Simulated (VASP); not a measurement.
# MnS: free energy less that at the narrowest width against fermi-Dirac width σ, fitted and tested on a withheld row

System: MnS, 1 Mn and 1 S in the cell, space group F-43m. From the study “MnS: convergence with the PAW data sets and smearing”.

Method: convergence of LDA results with the smearing; plane waves and PAW (VASP 6.6.1). Forces vanish by symmetry in this cell, so the series can't test them.

One cell and one 7×7×7 mesh.

Results; the value marked ? is withheld:

```csv
Fermi-Dirac width σ (eV),free energy less that at the narrowest width (meV/atom)
0.01,0.0
0.05,-6.2
0.1,-21.9
0.2,?
0.5,-468.3
```

Fit the rows given and predict the free energy less that at the narrowest width at fermi-Dirac width σ = 0.2 eV.

**Law.** In a metal whose density of states N is smooth at the Fermi level, smearing lowers the free energy by π² N σ²/6; the slope and curvature of N add a term in σ⁴, so the fit is a parabola in s = σ². In symbols, F = c0 + c1 s + c2 s², with free energy less that at the narrowest width in meV/atom.

**Fit.** Least squares on 4 rows gives c0 = -0.17971, c1 = -2198.38 and c2 = 1303.59.

```csv
Fermi-Dirac width σ (eV),s,computed,fit,computed − fit
0.01,1.000e-4,0.0,-0.40,0.40
0.05,0.0025,-6.2,-5.67,-0.53
0.1,0.01,-21.9,-22.03,0.13
0.5,0.25,-468.3,-468.30,0.00
```

The linear term gives N = 1.3 states per eV and atom, an average over the width; on a finite mesh the narrowest widths see single levels, not a smooth N.

**Prediction.** At fermi-Dirac width σ = 0.2 eV, s = 0.04, so the law predicts -86.03 meV/atom. The computed value is -78.9 meV/atom, 7.13 above the prediction. The row lies between fitted rows, so this is an interpolation.

So the prediction fails: the law follows the fitted rows but not this one.

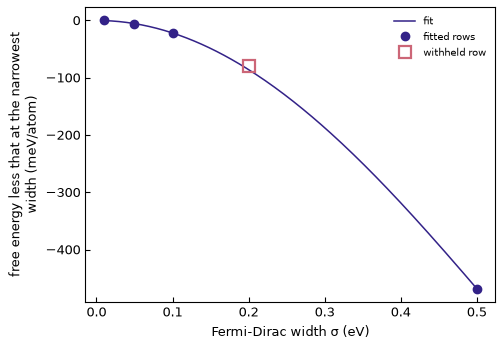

The rows, the fitted law and the withheld row.

Measured cost of this study's runs, whether or not they are used above (VASP, SCF, LDA, spin-polarised, MnS, 2 atoms, k-mesh 7×7×7), all on 2 MPI ranks of AMD EPYC 9R45 (Zen 5), shared host:

| cutoff | runs | wall time |
| --- | --- | --- |
| 400 eV | 12 | 4 to 5 s each |
| 510 eV | 1 | 10 s |
| 500 eV | 1 | 10 s |
| 530 eV | 1 | 6.6 s |

[Lines on the potential files, build, host, timing and source positions are cut from VASP's logs without a mark.]

[Logs are printed without paths, hosts, clocks, repeated set-up lines and the standing remarks that a program may print on its own settings, such as how far it seeks lower states.]

[Hosts, paths, dates, database ids (printed as entryN), source tags and the programs' standing remarks are cut or masked in the printed files.]

[A measured line is paired with the nearest computed mode of its activity, which favours agreement.]

[In band tables of VASP the shares of atoms and orbitals are scaled to a sum of 1 inside the atoms' spheres.]
